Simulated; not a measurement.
# How volume shifts the phonons of LaTe

LaTe, cubic, space group Fm3̄m (No. 225); a = 6.390 Å. Phonons computed with PBEsol in the unnamed code at this volume V and at 0.97 and 1.03 V.

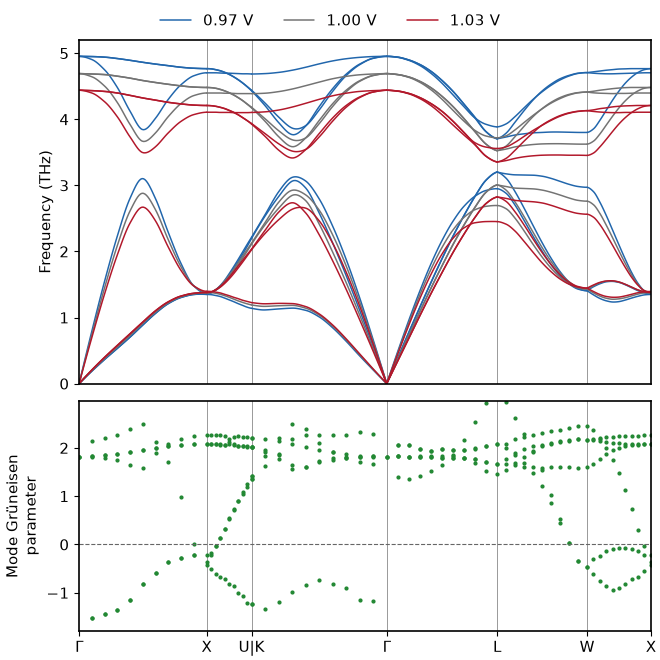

From 97 to 103 % of the volume the highest frequency goes from 4.95 THz to 4.44 THz. Not every branch softens on expansion: branch 1 between U and X, about 10 % of the way from U hardens. The lower panel gives the mode Grüneisen parameters, −d ln ω / d ln V, one dot for each branch and wavevector. Their median on this path is 1.83. The lowest, −1.5, is negative: that mode hardens when the crystal expands.

Wall times in the study that this comes from, which may hold more runs than are used here (unnamed code, PBEsol, LaTe, 2 atoms, cutoff 420 eV), all on 4 threads of Arm Neoverse V1, shared host:

| run | k-mesh | q-mesh | runs | wall time |
| --- | --- | --- | --- | --- |
| SCF | 6×6×6 | – | 1 | 1.2 s |
| cell relaxation | 12×12×12 | – | 2 | 6.1 to 6.3 s each |
| DFPT phonons | 12×12×12 | – | 1 | 20 s |
| DFPT phonons | 12×12×12 | 4×4×4 | 3 | 8.4 to 10 min each |
| SCF | 12×12×12 | – | 2 | 1.6 to 2.5 s each |
